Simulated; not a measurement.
Geometry relaxation, with input and output: BCl₃

BCl₃, computed with RKS PBE0-D4/def2-TZVP.

Figures and captions count atoms from 1; the log counts them from 0 in places.

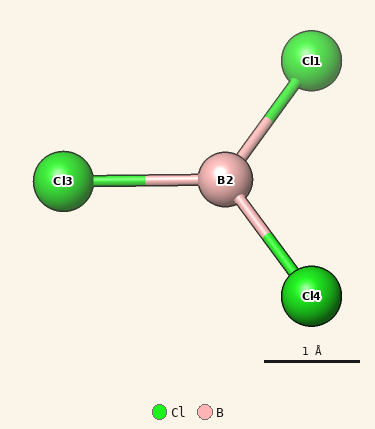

**Figure 1.** The structure as given in the input (ball-and-stick view, seen at a tilt; atoms are numbered from 1 in the order of the input). Bond lengths as drawn: B–Cl 1.70 to 1.76 Å.

Summary

| quantity | value |
| --- | --- |
| outcome | converged |
| total energy | −38235.8111 eV |
| mean-field energy | −38235.6965 eV |
| dispersion energy | −0.1146 eV |
| SCF solution under orbital rotations | stable |
| largest force (length of the vector) at the end | under 0.001 eV/Å |
| dipole moment | 0.00 D |
| hardware | 4 threads of Arm Neoverse V1, 23 GiB of memory available, shared host |
| wall time | 11 s (CPU time 41 s) |
| peak memory | 0.46 GiB |

Input
```yaml
crystal:
  periodic: [false, false, false]
  atoms:
    - {symbol: Cl, position_ang: [1.066757, 1.048988, -0.207609]}
    - {symbol: B, position_ang: [-0.022487, 0.082554, 0.776858]}
    - {symbol: Cl, position_ang: [-0.072092, 0.263129, 2.470787]}
    - {symbol: Cl, position_ang: [-1.058911, -1.076232, -0.043304]}
basis:
  gaussian: {orbitals: def2-TZVP}
hamiltonian: {xc: pbe0, dispersion: d4}
relax: {f_tol: 0.005, max_steps: 200}
```

Launch command:
```bash
dft run in.yaml --threads 4 --pin off --events-out ev --progress --plain --max-ram 9574MiB
```

The program's output
```
Functional definition: PBE0
  name "PBE0"
  cite "Adamo & Barone, J. Chem. Phys. 110, 6158 (1999) doi:10.1063/1.478522"
  cite "Perdew, Burke & Ernzerhof, Phys. Rev. Lett. 77, 3865 (1996) doi:10.1103/PhysRevLett.77.3865"
  parent pbe
  parameter a = 0.25
  parameter kappa = 0.804
  parameter beta = 0.06672455060314922
  exchange = (1 - a)*pbe_x(kappa = kappa, mu = beta*pi^2/3) + a*exact_x
  correlation = pbe_c(beta = beta)
973 factors; their error is unknown
mean field evaluation 1: about -38235.0806 eV, gradient 1.4e1 eV
mean field evaluation 2: about -38235.1868 eV, gradient 1.3e1 eV
mean field evaluation 4: about -38235.5587 eV, gradient 6.9e-1 eV
mean field evaluation 8: about -38235.6748 eV, gradient 2.1e-2 eV
mean field -38235.67482750 eV, -1405.1351328393 hartree, gradient 3.1e-5 eV, S^2 0.000000; 0 other end points of the search recorded, 0 dependent functions left out
the calculation of the forces begins
reference -38235.67485294 eV, -1405.1351337744 hartree; 28, 28 occupied and 114, 114 virtual orbitals, 973 factors
relax step   1: F+E_penalty+E_count = -38235.78935013 eV  Δ(F+E_penalty+E_count) = +0.000e0 eV  max|allowed force component| = 1.211e0 eV/Å  Δτ_max = 0.0000 Å  (25 SCF iters, accepted)
these checks for a lower state are left out or cut short: starts, cluster_reference, orbital_swaps, neighbouring_geometries, increment
973 factors; their error is unknown
mean field evaluation 16: about -38235.5732 eV, gradient 3.0e-3 eV
mean field -38235.68768555 eV, -1405.1356053641 hartree, gradient 6.1e-6 eV, S^2 0.000000; 0 other end points of the search recorded, 0 dependent functions left out
the calculation of the forces begins
reference -38235.68771099 eV, -1405.1356062990 hartree; 28, 28 occupied and 114, 114 virtual orbitals, 973 factors
relax step   2: F+E_penalty+E_count = -38235.80225219 eV  Δ(F+E_penalty+E_count) = -1.290e-2 eV  max|allowed force component| = 7.648e-1 eV/Å  Δτ_max = 0.0109 Å  (28 SCF iters, accepted)
these checks for a lower state are left out or cut short: starts, cluster_reference, orbital_swaps, neighbouring_geometries, increment
973 factors; their error is unknown
mean field -38235.69646387 eV, -1405.1359279615 hartree, gradient 5.8e-6 eV, S^2 0.000000; 0 other end points of the search recorded, 0 dependent functions left out
the calculation of the forces begins
reference -38235.69648930 eV, -1405.1359288959 hartree; 28, 28 occupied and 114, 114 virtual orbitals, 973 factors
relax step   3: F+E_penalty+E_count = -38235.81106259 eV  Δ(F+E_penalty+E_count) = -8.810e-3 eV  max|allowed force component| = 5.561e-3 eV/Å  Δτ_max = 0.0170 Å  (28 SCF iters, accepted)
these checks for a lower state are left out or cut short: starts, cluster_reference, orbital_swaps, neighbouring_geometries, increment
973 factors; their error is unknown
mean field evaluation 32: about -38235.6964 eV, gradient 3.0e-2 eV
mean field -38235.69645050 eV, -1405.1359274700 hartree, gradient 2.7e-5 eV, S^2 0.000000; 0 other end points of the search recorded, 0 dependent functions left out
the calculation of the forces begins
reference -38235.69647593 eV, -1405.1359284044 hartree; 28, 28 occupied and 114, 114 virtual orbitals, 973 factors
relax step   4: F+E_penalty+E_count = -38235.81106162 eV  Δ(F+E_penalty+E_count) = +9.642e-7 eV  max|allowed force component| = 6.150e-3 eV/Å  Δτ_max = 0.0004 Å  (19 SCF iters, rejected (line search))
these checks for a lower state are left out or cut short: starts, cluster_reference, orbital_swaps, neighbouring_geometries, increment
973 factors; their error is unknown
mean field -38235.69645976 eV, -1405.1359278104 hartree, gradient 1.9e-5 eV, S^2 0.000000; 0 other end points of the search recorded, 0 dependent functions left out
the calculation of the forces begins
reference -38235.69648519 eV, -1405.1359287448 hartree; 28, 28 occupied and 114, 114 virtual orbitals, 973 factors
relax step   5: F+E_penalty+E_count = -38235.81106353 eV  Δ(F+E_penalty+E_count) = -9.395e-7 eV  max|allowed force component| = 1.233e-3 eV/Å  Δτ_max = 0.0002 Å  (19 SCF iters, accepted)
these checks for a lower state are left out or cut short: starts, cluster_reference, orbital_swaps, neighbouring_geometries, increment
973 factors; their error is unknown
mean field -38235.69619201 eV, -1405.1359179705 hartree, gradient 5.8e-6 eV, S^2 0.000000; 0 other end points of the search recorded, 0 dependent functions left out
the calculation of the forces begins
reference -38235.69621743 eV, -1405.1359189047 hartree; 28, 28 occupied and 114, 114 virtual orbitals, 973 factors
relax step   6: F+E_penalty+E_count = -38235.81082920 eV  Δ(F+E_penalty+E_count) = +2.343e-4 eV  max|allowed force component| = 3.795e-2 eV/Å  Δτ_max = 0.0055 Å  (28 SCF iters, rejected (line search))
these checks for a lower state are left out or cut short: starts, cluster_reference, orbital_swaps, neighbouring_geometries, increment
973 factors; their error is unknown
mean field -38235.69645979 eV, -1405.1359278114 hartree, gradient 8.3e-6 eV, S^2 0.000000; 0 other end points of the search recorded, 0 dependent functions left out
the calculation of the forces begins
reference -38235.69648522 eV, -1405.1359287459 hartree; 28, 28 occupied and 114, 114 virtual orbitals, 973 factors
relax step   7: F+E_penalty+E_count = -38235.81106373 eV  Δ(F+E_penalty+E_count) = -2.023e-7 eV  max|allowed force component| = 4.103e-6 eV/Å  Δτ_max = 0.0002 Å  (19 SCF iters, accepted)
973 factors; their error is unknown
mean field evaluation 64: about -38235.6965 eV, gradient 1.9e-3 eV
```

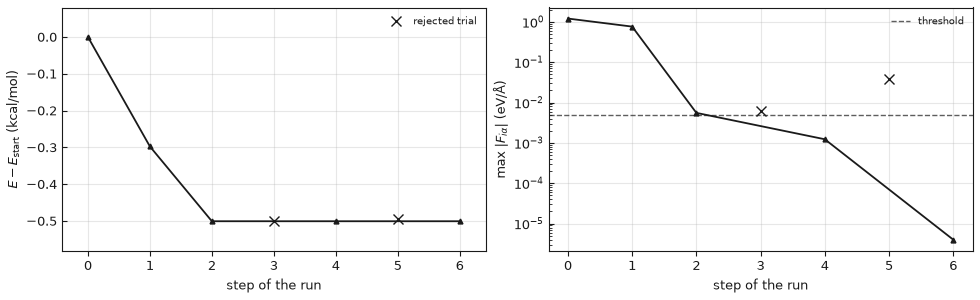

**Figure 2.** Progress of the relaxation, step by step (the first geometry is step 0 here and step 1 in the log).

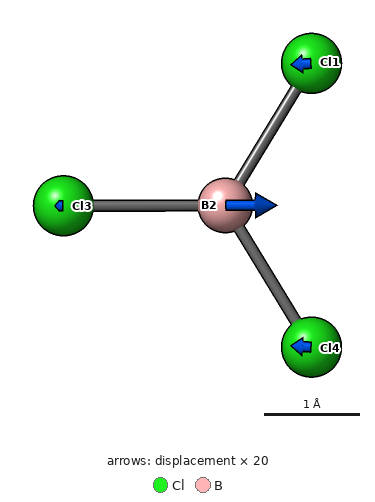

**Figure 3.** The starting structure with the displacements as blue arrows, magnified 20 times (ball-and-stick view, seen on its broad side). The two geometries are laid on each other by the best rigid fit. The largest move after the best rigid fit is that of B2, 0.028 Å. By element the largest moves are B 0.028 Å, Cl 0.011 Å. Among the contacts that change: B2–Cl3 1.704 → 1.737 Å, B2–Cl4 1.758 → 1.737 Å. Among the angles that change: Cl1–B2–Cl4 117.8° → 120.0°. After 6 geometry steps the energy has fallen by 0.50 kcal/mol. Largest force component: 1.2 eV/Å at the start, under 0.0001 eV/Å at the end. The line search rejected the trial steps at points 3, 5 (counted from 0) and went back. (Atoms are counted from 1 in the order of the input.)

```
mean field -38235.69645979 eV, -1405.1359278114 hartree, gradient 8.3e-6 eV, S^2 0.000000; 1 other end points of the search recorded, 0 dependent functions left out
the calculation of the forces begins
reference -38235.69648522 eV, -1405.1359287459 hartree; 28, 28 occupied and 114, 114 virtual orbitals, 973 factors
Total energy: -38235.81108916 eV, -1405.1401403629 hartree
Atom 0 at     1.065842     1.049629    -0.196204 Å, force    -0.000000     0.000002     0.000000 eV/Å
Atom 1 at    -0.021683     0.079611     0.749186 Å, force     0.000004    -0.000004     0.000001 eV/Å
Atom 2 at    -0.072218     0.263638     2.475738 Å, force    -0.000001     0.000001    -0.000001 eV/Å
Atom 3 at    -1.058673    -1.074439    -0.031988 Å, force    -0.000002     0.000000     0.000000 eV/Å
Dipole moment:    -0.000000     0.000001     0.000007 e Å
```

Trajectory as extended XYZ (Å, eV, eV/Å), 7 frames, from step=1 to step=7
```
4
Properties=species:S:1:pos:R:3:forces:R:3 step=1 energy=-38235.78935
Cl    1.0668    1.0490   -0.2076   -0.2196  -0.1821   0.2922
B    -0.0225    0.0826    0.7769    0.0354  -0.1290  -1.2106
Cl   -0.0721    0.2631    2.4708   -0.0193   0.0702   0.6589
Cl   -1.0589   -1.0762   -0.0433    0.2035   0.2409   0.2595
4
Properties=species:S:1:pos:R:3:forces:R:3 step=2 energy=-38235.80225
Cl    1.0672    1.0498   -0.2022   -0.1453  -0.1191   0.1742
B    -0.0227    0.0820    0.7660    0.0280  -0.0872  -0.7648
Cl   -0.0719    0.2629    2.4708   -0.0145   0.0484   0.4377
Cl   -1.0593   -1.0763   -0.0378    0.1318   0.1579   0.1528
4
Properties=species:S:1:pos:R:3:forces:R:3 step=3 energy=-38235.81106
Cl    1.0659    1.0497   -0.1963   -0.0027  -0.0023   0.0023
B    -0.0217    0.0796    0.7492    0.0001   0.0000   0.0013
Cl   -0.0722    0.2637    2.4759    0.0001  -0.0005  -0.0056
Cl   -1.0588   -1.0745   -0.0321    0.0024   0.0028   0.0019
4
Properties=species:S:1:pos:R:3:forces:R:3 step=4 energy=-38235.81106 accepted=F
Cl    1.0657    1.0495   -0.1961    0.0041   0.0036  -0.0036
B    -0.0217    0.0796    0.7492    0.0001   0.0000   0.0005
Cl   -0.0722    0.2636    2.4755   -0.0002   0.0007   0.0062
Cl   -1.0585   -1.0743   -0.0319   -0.0039  -0.0043  -0.0030
4
Properties=species:S:1:pos:R:3:forces:R:3 step=5 energy=-38235.81106
Cl    1.0658    1.0497   -0.1962    0.0003  -0.0005   0.0001
B    -0.0216    0.0795    0.7492   -0.0012   0.0012  -0.0002
Cl   -0.0723    0.2637    2.4757    0.0004  -0.0004  -0.0001
Cl   -1.0587   -1.0744   -0.0320    0.0005  -0.0003   0.0001
4
Properties=species:S:1:pos:R:3:forces:R:3 step=6 energy=-38235.81083 accepted=F
Cl    1.0665    1.0479   -0.1955    0.0046   0.0278  -0.0169
B    -0.0254    0.0833    0.7488    0.0379  -0.0380  -0.0007
Cl   -0.0709    0.2623    2.4748   -0.0135   0.0160   0.0318
Cl   -1.0569   -1.0751   -0.0314   -0.0290  -0.0058  -0.0143
4
Properties=species:S:1:pos:R:3:forces:R:3 step=7 energy=-38235.81106
Cl    1.0658    1.0496   -0.1962    0.0000   0.0000   0.0000
B    -0.0217    0.0796    0.7492    0.0000   0.0000   0.0000
Cl   -0.0722    0.2636    2.4757    0.0000   0.0000   0.0000
Cl   -1.0587   -1.0744   -0.0320    0.0000   0.0000   0.0000
```

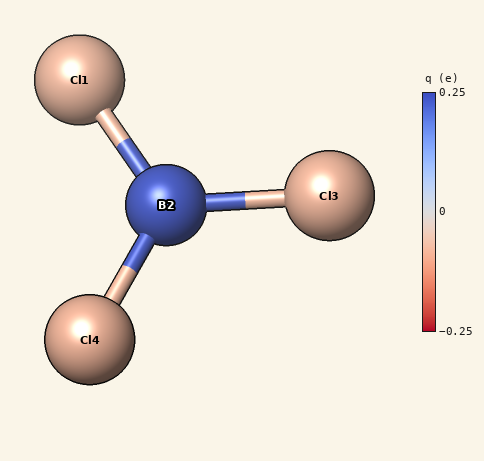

**Figure 4.** Mulliken charges, as the colour of each atom (ball-and-stick view, seen at an oblique angle; atoms are numbered from 1 in the order of the input; Mulliken charges depend strongly on the basis). By element: Cl −0.08 and B +0.23 e.
